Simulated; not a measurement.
## Run report: GaN, geometry relaxation (part 1 of 3)

System: GaN (P1, 36 atoms in the cell).
Method: DFT PBE, scalar-relativistic, plane waves, PAW, no spin polarisation.

The structure derives from a Materials Project entry. It belongs to a series of runs on one base structure; here: the perfect supercell shaken and relaxed. Figures and captions count atoms from 1; the log counts them from 0 in places.

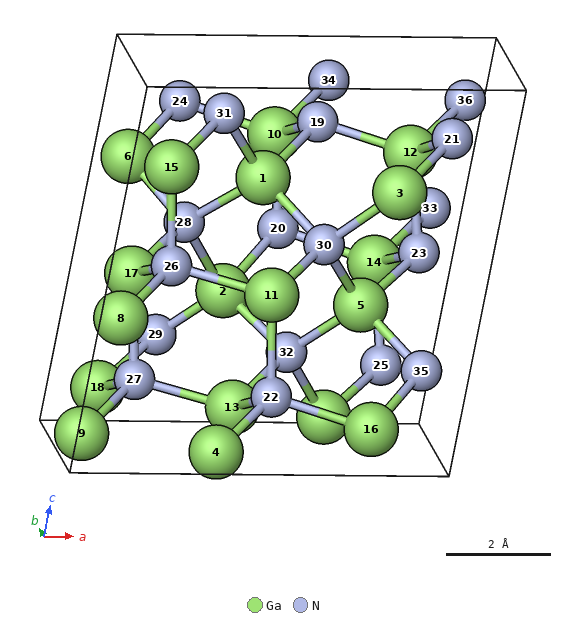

Figure 1. The starting structure (ball-and-stick view of the cell of the calculation, seen at an oblique angle; atoms are numbered from 1 in the order of the input). An atom can appear more than once, as a periodic image. Near neighbours in the periodic cell (some may lie outside the picture): Ga has 4 N at 1.74 to 2.12 Å; N has 4 Ga at 1.74 to 2.12 Å.

The input:
```yaml
crystal:
  lattice:
    - [4.8275357019, 2.787179037, 5.2431089459]
    - [-4.8275357019, 2.787179037, 5.2431089459]
    - [1.0e-10, -5.574358074, 5.2431089459]
  atoms:
    - { symbol: Ga, position: [0.3940698736, 0.3835781747, 0.7163620588] }
    - { symbol: Ga, position: [0.3860530851, 0.737783281, 0.375133331] }
    - { symbol: Ga, position: [0.7263328374, 0.0523751375, 0.7259951782] }
    - { symbol: Ga, position: [0.3810229707, 0.0635253403, 0.0490753198] }
    - { symbol: Ga, position: [0.7191928104, 0.3934696031, 0.3880509119] }
    - { symbol: Ga, position: [0.0638745962, 0.7206970903, 0.7221355512] }
    - { symbol: Ga, position: [0.7160280495, 0.7206064289, 0.0530766624] }
    - { symbol: Ga, position: [0.0589843305, 0.0576452982, 0.3939383273] }
    - { symbol: Ga, position: [0.051338908, 0.3823297708, 0.0505160984] }
    - { symbol: Ga, position: [0.4432391969, 0.7718104297, 0.7770799599] }
    - { symbol: Ga, position: [0.4485998699, 0.1008810001, 0.4510222418] }
    - { symbol: Ga, position: [0.7755705248, 0.4434958343, 0.7775160741] }
    - { symbol: Ga, position: [0.4417967156, 0.4502996678, 0.1130258818] }
    - { symbol: Ga, position: [0.7737998901, 0.7756645525, 0.4471461137] }
    - { symbol: Ga, position: [0.1179818317, 0.1040673391, 0.7797345381] }
    - { symbol: Ga, position: [0.7827514227, 0.1138363534, 0.1044892098] }
    - { symbol: Ga, position: [0.1053350172, 0.4453082839, 0.4578503561] }
    - { symbol: Ga, position: [0.111579976, 0.7731262211, 0.1167721053] }
    - { symbol: "N", position: [0.5221257315, 0.5134880776, 0.8444314204] }
    - { symbol: "N", position: [0.509141522, 0.8446697433, 0.5233855936] }
    - { symbol: "N", position: [0.8499258835, 0.1827837538, 0.8491323983] }
    - { symbol: "N", position: [0.5092098628, 0.1748092548, 0.1777944807] }
    - { symbol: "N", position: [0.8574269739, 0.5107439738, 0.5091928554] }
    - { symbol: "N", position: [0.1832293312, 0.8381319291, 0.8510612132] }
    - { symbol: "N", position: [0.8518677017, 0.8413463604, 0.172789] }
    - { symbol: "N", position: [0.1784784764, 0.1860475682, 0.5129783838] }
    - { symbol: "N", position: [0.1762376363, 0.5156456074, 0.1736727303] }
    - { symbol: "N", position: [0.2303125731, 0.573021071, 0.5735429783] }
    - { symbol: "N", position: [0.2489995675, 0.8916977993, 0.2391148733] }
    - { symbol: "N", position: [0.5736385273, 0.2307497416, 0.5654448281] }
    - { symbol: "N", position: [0.2421241662, 0.2388857498, 0.9012095268] }
    - { symbol: "N", position: [0.5680946846, 0.5727491491, 0.2398566146] }
    - { symbol: "N", position: [0.9055811098, 0.9078037618, 0.5709286263] }
    - { symbol: "N", position: [0.5711799939, 0.9015695128, 0.8993765797] }
    - { symbol: "N", position: [0.897025353, 0.2367751002, 0.2405667082] }
    - { symbol: "N", position: [0.9048917561, 0.5674254725, 0.8966297745] }
basis:
  ecutwfc: 420
  xc_grid: 2
kpoints:
  mp_grid: { grid: [2, 2, 2], shift: [0.5, 0.5, 0.5] }
hamiltonian:
  xc: pbe
scf:
  occupations: { method: gaussian, width: 0.02 }
output:
  forces: true
  stress: false
  eigenvalues: true
relax:
  adjacent_minimum: "off"
  f_tol: 0.03
  max_steps: 25
```

Hardware: 8 threads of Arm Neoverse V1, 24 GiB of memory available, shared host.

Launch command:
```bash
dft run input.yaml --threads 8 --pin off --max-ram 16384MiB --backend cpu --events-out ev --progress --plain --runs-dir out
```

Log:
```
Engine: dft, aarch64-unknown-linux-gnu
Pseudopotentials: kind: paw
Pseudopotential: Ga, paw, valence charge 13, recommended cutoff 420 eV (normal), Ga.paw
Pseudopotential: N, paw, valence charge 5, recommended cutoff 420 eV (normal), N.paw
Functional definition: PBE
  parameter kappa = 0.804
  parameter beta = 0.06672455060314922
  exchange = pbe_x(kappa = kappa, mu = beta*pi^2/3)
  correlation = pbe_c(beta = beta)
Crystal: 36 atoms, lattice volume = 423.283 Å³
Basis set: ecut = 420 eV, 8267 PW (Γ), exchange–correlation on 108×108×108 points (8 copies of the dense FFT grid, shifted against one another)
Bands: 198, of which v1, the nominal top of the filled ones, is band 162 counted from 1 (161 counted from 0)
Symmetry: 1 space group operations
Space group: P1 (ITA 1), of the structure as read, at distance tolerance 7.5e-5 Å
k-points: 4 of 8 (time reversal used)
Non-local potential: Ga, projectors of the file, l = 0: 2, l = 1: 2, l = 2: 3, l = 3: 1
Non-local potential: N, projectors of the file, l = 0: 2, l = 1: 2, l = 2: 1
PAW form: soft (Blöchl's): semilocal exchange-correlation on the pseudo side does not see the compensation charge
PAW one-centre angular grid: Ga, 590 points (default); XC on 64 Gauss nodes
PAW one-centre angular grid: N, 110 points (default); XC on 64 Gauss nodes
Initial density: superposition of atomic densities (neutral atoms: chi_scale 0, normalization atom), corrected by the library's trained network
Initial wavefunctions: pseudopotential atomic-orbital guess
Functional: x = pbe(κ = 0.804, μ = 0.2195149727645171), c = pbe(β = 0.06672455060314922)
SCF iter   1: F=—  HF=-75020.982042 eV  |F-HF|=—  |Δ(HF+E_count)|=         —  Δρ=9.77e-4  dr2=3.72e-3  ethr=1.77e-3  ⟨swp⟩=6.0  Hψ=2864  notcnv=0
preconditioner: auto → Resta (q_TF=auto, 2.609 Å⁻¹)  ε∞=4.9  [insulator: Δε(μ)=2.959 eV  Ē_g=16.353 eV  σ=0.020 eV  W_gap=1.00  n_scr=130 (ndim 8)  ℏωp=32.5 eV  f_vac=0.010  D(μ)=0.00/eV (n_scr^D=0)  ε∞_Penn≈4.9]
SCF iter   2: F=—  HF=-75020.983725 eV  |F-HF|=—  |Δ(HF+E_count)|=   1.68e-3  Δρ=4.96e-4  dr2=7.03e-4  ethr=1.15e-6  ⟨swp⟩=2.0  Hψ=1563  notcnv=0  defer=101
SCF iter   3: F=—  HF=-75020.984724 eV  |F-HF|=—  |Δ(HF+E_count)|=   9.99e-4  Δρ=2.22e-4  dr2=1.76e-4  ethr=2.17e-7  ⟨swp⟩=2.0  Hψ=1247  notcnv=0  defer=101
SCF iter   4: F=—  HF=-75020.984965 eV  |F-HF|=—  |Δ(HF+E_count)|=   2.41e-4  Δρ=6.30e-5  dr2=1.65e-5  ethr=5.43e-8  ⟨swp⟩=2.0  Hψ=1319  notcnv=0  defer=101
iter 5 did not close the SCF: its close was put off for the readings that it lacked (scf_convergence_deferred on its scf_iter line)
SCF iter   5: F=-75020.984987 eV  HF=-75020.984986 eV  |F-HF|=1.42e-6  |Δ(HF+E_count)|=   2.06e-5  Δρ=2.96e-5  dr2=3.22e-6  ethr=5.09e-9  ⟨swp⟩=2.0  Hψ=1319  notcnv=0  defer=101
SCF iter   6: F=-75020.984988 eV  HF=-75020.984988 eV  |F-HF|=2.40e-8  |Δ(HF+E_count)|=   2.28e-6  Δρ=1.11e-5  dr2=5.55e-7  ethr=9.95e-10  ⟨swp⟩=6.0  Hψ=3067  notcnv=0
SCF 1 converged in 6 iterations: F = -75020.984988 eV  dr2 = 5.55e-7
  greatest PAW one-centre occupation: 0.996 electrons in one spin orbital (limit 2), on the Ga atom at site 1 (counted from 0), in its partial waves of l = 2
relax step   1: F+E_penalty+E_count = -75020.98498814 eV  Δ(F+E_penalty+E_count) = +0.000e0 eV  max|allowed force component| = 4.331e0 eV/Å  Δτ_max = 0.0000 Å  (6 SCF iters, dr2 threshold 2.25e-5 eV, accepted)
Initial density: handed on by an earlier stage of this run
Initial wavefunctions: those handed on with the density
iter 1 solved again at ethr=5.05e-5 eV; its pass at ethr=3.10e-3 eV (dr2=1.64e-1 eV) is discarded
SCF iter   1: F=—  HF=-75022.103312 eV  |F-HF|=—  |Δ(HF+E_count)|=         —  Δρ=9.52e-3  dr2=1.66e-1  ethr=5.05e-5  ⟨swp⟩=2.0  Hψ=2310  notcnv=0  defer=121
preconditioner: auto → Resta (q_TF=auto, 2.609 Å⁻¹)  ε∞=4.9  [insulator: Δε(μ)=3.043 eV  Ē_g=16.389 eV  σ=0.020 eV  W_gap=1.00  n_scr=130 (ndim 8)  ℏωp=32.5 eV  f_vac=0.011  D(μ)=0.00/eV (n_scr^D=0)  ε∞_Penn≈4.9]
SCF iter   2: F=—  HF=-75022.069184 eV  |F-HF|=—  |Δ(HF+E_count)|=   3.41e-2  Δρ=4.70e-3  dr2=4.31e-2  ethr=5.05e-5  ⟨swp⟩=2.5  Hψ=1073  notcnv=0  defer=121
SCF iter   3: F=—  HF=-75022.061905 eV  |F-HF|=—  |Δ(HF+E_count)|=   7.28e-3  Δρ=1.35e-3  dr2=7.19e-3  ethr=1.33e-5  ⟨swp⟩=2.0  Hψ=1268  notcnv=0  defer=121
SCF iter   4: F=—  HF=-75022.060792 eV  |F-HF|=—  |Δ(HF+E_count)|=   1.11e-3  Δρ=3.52e-4  dr2=7.77e-4  ethr=2.22e-6  ⟨swp⟩=2.0  Hψ=1361  notcnv=0  defer=121
SCF iter   5: F=—  HF=-75022.060746 eV  |F-HF|=—  |Δ(HF+E_count)|=   4.68e-5  Δρ=1.18e-4  dr2=6.60e-5  ethr=3.09e-8  ⟨swp⟩=10.0  Hψ=3789  notcnv=0
SCF iter   6: F=-75022.060729 eV  HF=-75022.060729 eV  |F-HF|=4.60e-7  |Δ(HF+E_count)|=   1.62e-5  Δρ=4.90e-5  dr2=1.06e-5  ethr=2.04e-8  ⟨swp⟩=6.2  Hψ=3020  notcnv=0
SCF 2 converged in 6 iterations: F = -75022.060729 eV  dr2 = 1.06e-5
  greatest PAW one-centre occupation: 0.995 electrons in one spin orbital (limit 2), on the Ga atom at site 1 (counted from 0), in its partial waves of l = 2
relax step   2: F+E_penalty+E_count = -75022.06072888 eV  Δ(F+E_penalty+E_count) = -1.076e0 eV  max|allowed force component| = 2.260e0 eV/Å  Δτ_max = 0.0725 Å  (6 SCF iters, dr2 threshold 1.00e-4 eV, accepted)
SCF iter   1: F=—  HF=-75022.560186 eV  |F-HF|=—  |Δ(HF+E_count)|=         —  Δρ=8.42e-3  dr2=1.45e-1  ethr=3.26e-4  ⟨swp⟩=4.0  Hψ=1877  notcnv=0  defer=121
preconditioner: auto → Resta (q_TF=auto, 2.609 Å⁻¹)  ε∞=4.9  [insulator: Δε(μ)=3.084 eV  Ē_g=16.394 eV  σ=0.020 eV  W_gap=1.00  n_scr=130 (ndim 8)  ℏωp=32.5 eV  f_vac=0.011  D(μ)=0.00/eV (n_scr^D=0)  ε∞_Penn≈4.9]
SCF iter   2: F=—  HF=-75022.524559 eV  |F-HF|=—  |Δ(HF+E_count)|=   3.56e-2  Δρ=3.99e-3  dr2=3.20e-2  ethr=4.49e-5  ⟨swp⟩=3.2  Hψ=1527  notcnv=0  defer=121
SCF iter   3: F=—  HF=-75022.519996 eV  |F-HF|=—  |Δ(HF+E_count)|=   4.56e-3  Δρ=8.69e-4  dr2=2.93e-3  ethr=9.87e-6  ⟨swp⟩=2.0  Hψ=1320  notcnv=0  defer=121
SCF iter   4: F=—  HF=-75022.519855 eV  |F-HF|=—  |Δ(HF+E_count)|=   1.42e-4  Δρ=2.86e-4  dr2=3.42e-4  ethr=9.03e-7  ⟨swp⟩=2.0  Hψ=1318  notcnv=0  defer=121
SCF iter   5: F=—  HF=-75022.519959 eV  |F-HF|=—  |Δ(HF+E_count)|=   1.05e-4  Δρ=8.49e-5  dr2=3.19e-5  ethr=1.06e-7  ⟨swp⟩=2.0  Hψ=1230  notcnv=0  defer=121
SCF iter   6: F=-75022.519952 eV  HF=-75022.519955 eV  |F-HF|=3.06e-6  |Δ(HF+E_count)|=   4.19e-6  Δρ=3.59e-5  dr2=5.30e-6  ethr=9.85e-9  ⟨swp⟩=11.0  Hψ=3643  notcnv=0
SCF 3 converged in 6 iterations: F = -75022.519952 eV  dr2 = 5.30e-6
relax step   3: F+E_penalty+E_count = -75022.51995210 eV  Δ(F+E_penalty+E_count) = -4.592e-1 eV  max|allowed force component| = 4.011e-2 eV/Å  Δτ_max = 0.1050 Å  (6 SCF iters, dr2 threshold 1.00e-4 eV, accepted)
iter 1 solved again at ethr=1.64e-9 eV; its pass at ethr=3.10e-3 eV (dr2=5.31e-6 eV) is discarded
SCF iter   1: F=—  HF=-75022.520175 eV  |F-HF|=—  |Δ(HF+E_count)|=         —  Δρ=3.59e-5  dr2=5.31e-6  ethr=1.64e-9  ⟨swp⟩=1.0  Hψ=1856  notcnv=0
preconditioner: auto → Resta (q_TF=auto, 2.609 Å⁻¹)  ε∞=4.9  [insulator: Δε(μ)=3.085 eV  Ē_g=16.383 eV  σ=0.020 eV  W_gap=1.00  n_scr=130 (ndim 8)  ℏωp=32.5 eV  f_vac=0.011  D(μ)=0.00/eV (n_scr^D=0)  ε∞_Penn≈4.9]
SCF iter   2: F=—  HF=-75022.519955 eV  |F-HF|=—  |Δ(HF+E_count)|=   2.21e-4  Δρ=1.72e-5  dr2=1.56e-6  ethr=1.64e-9  ⟨swp⟩=2.0  Hψ=1315  notcnv=0
SCF iter   3: F=—  HF=-75022.519955 eV  |F-HF|=—  |Δ(HF+E_count)|=   4.75e-7  Δρ=1.14e-5  dr2=7.32e-7  ethr=4.82e-10  ⟨swp⟩=2.2  Hψ=1302  notcnv=0
SCF iter   4: F=-75022.519956 eV  HF=-75022.519956 eV  |F-HF|=1.52e-8  |Δ(HF+E_count)|=   4.29e-7  Δρ=2.85e-6  dr2=3.64e-8  ethr=3.09e-11  ⟨swp⟩=3.0  Hψ=3118  notcnv=0
SCF 4 converged in 4 iterations: F = -75022.519956 eV  dr2 = 3.64e-8
relax step   4: F+E_penalty+E_count = -75022.51995561 eV  Δ(F+E_penalty+E_count) = -3.504e-6 eV  max|allowed force component| = 3.947e-2 eV/Å  Δτ_max = 0.0000 Å  (4 SCF iters, accepted)
SCF iter   1: F=—  HF=-75022.520848 eV  |F-HF|=—  |Δ(HF+E_count)|=         —  Δρ=1.80e-4  dr2=5.52e-5  ethr=2.18e-7  ⟨swp⟩=2.0  Hψ=1615  notcnv=0  defer=121
preconditioner: auto → Resta (q_TF=auto, 2.609 Å⁻¹)  ε∞=4.9  [insulator: Δε(μ)=3.085 eV  Ē_g=16.384 eV  σ=0.020 eV  W_gap=1.00  n_scr=130 (ndim 8)  ℏωp=32.5 eV  f_vac=0.011  D(μ)=0.00/eV (n_scr^D=0)  ε∞_Penn≈4.9]
SCF iter   2: F=—  HF=-75022.520113 eV  |F-HF|=—  |Δ(HF+E_count)|=   7.35e-4  Δρ=8.77e-5  dr2=1.34e-5  ethr=1.70e-8  ⟨swp⟩=2.0  Hψ=1498  notcnv=0  defer=121
SCF iter   3: F=—  HF=-75022.520112 eV  |F-HF|=—  |Δ(HF+E_count)|=   1.22e-6  Δρ=2.02e-5  dr2=1.62e-6  ethr=4.14e-9  ⟨swp⟩=2.0  Hψ=1294  notcnv=0  defer=121
SCF iter   4: F=—  HF=-75022.520111 eV  |F-HF|=—  |Δ(HF+E_count)|=   1.17e-7  Δρ=6.46e-6  dr2=2.10e-7  ethr=4.99e-10  ⟨swp⟩=2.0  Hψ=1318  notcnv=0  defer=121
SCF iter   5: F=-75022.520111 eV  HF=-75022.520111 eV  |F-HF|=9.04e-9  |Δ(HF+E_count)|=   1.07e-8  Δρ=1.79e-6  dr2=1.69e-8  ethr=3.09e-11  ⟨swp⟩=8.2  Hψ=2885  notcnv=0
SCF 5 converged in 5 iterations: F = -75022.520111 eV  dr2 = 1.69e-8
  greatest PAW one-centre occupation: 0.995 electrons in one spin orbital (limit 2), on the Ga atom at site 4 (counted from 0), in its partial waves of l = 2
relax step   5: F+E_penalty+E_count = -75022.52011140 eV  Δ(F+E_penalty+E_count) = -1.558e-4 eV  max|allowed force component| = 8.021e-4 eV/Å  Δτ_max = 0.0026 Å  (5 SCF iters, accepted)
```

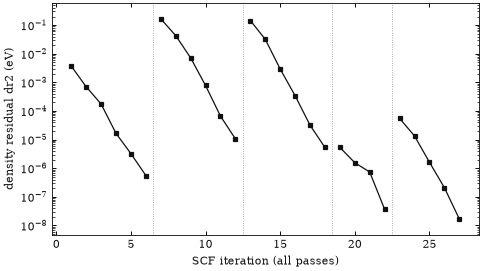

Figure 2. Convergence of the self-consistent field: density residual dr2 against the SCF iteration. The dotted lines part the SCF passes of the relaxation: geometry steps, rejected trials and re-solves on a re-selected basis. The 5 passes take 4 to 6 iterations each, 27 in all.

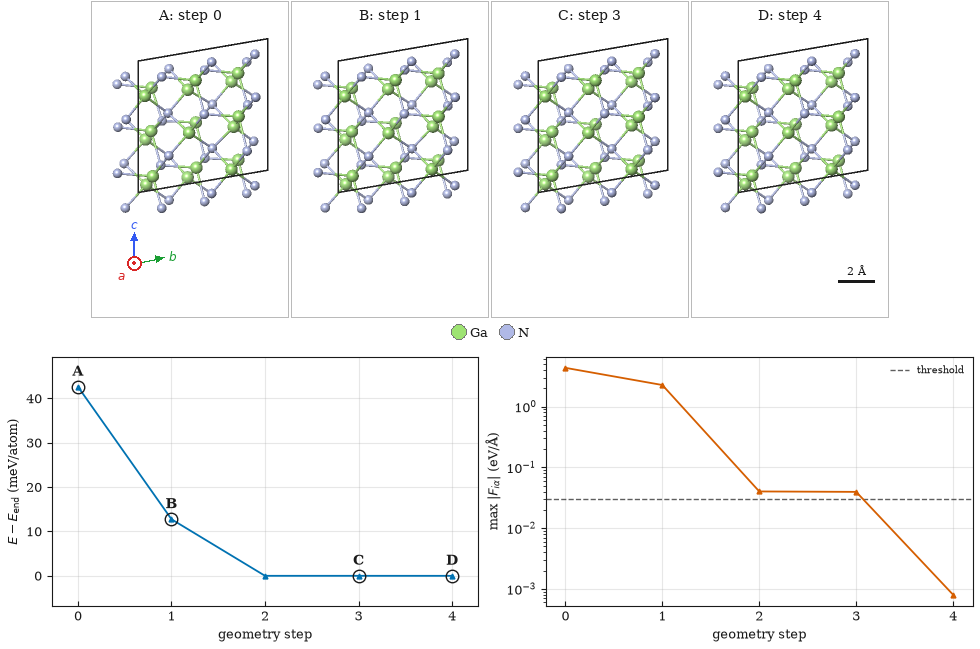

Figure 3. Frames of the relaxation (ball-and-stick view of the cell of the calculation, with bonded neighbours outside it, along the a axis) above the curves, on which the letters mark them (the first geometry is step 0 here and step 1 in the log).

Time and hardware: the PBE relaxation behind this (36 atoms in its input) took 52 s of wall time on 8 threads of Arm Neoverse V1. The machine was shared with other jobs. The program was a development build.
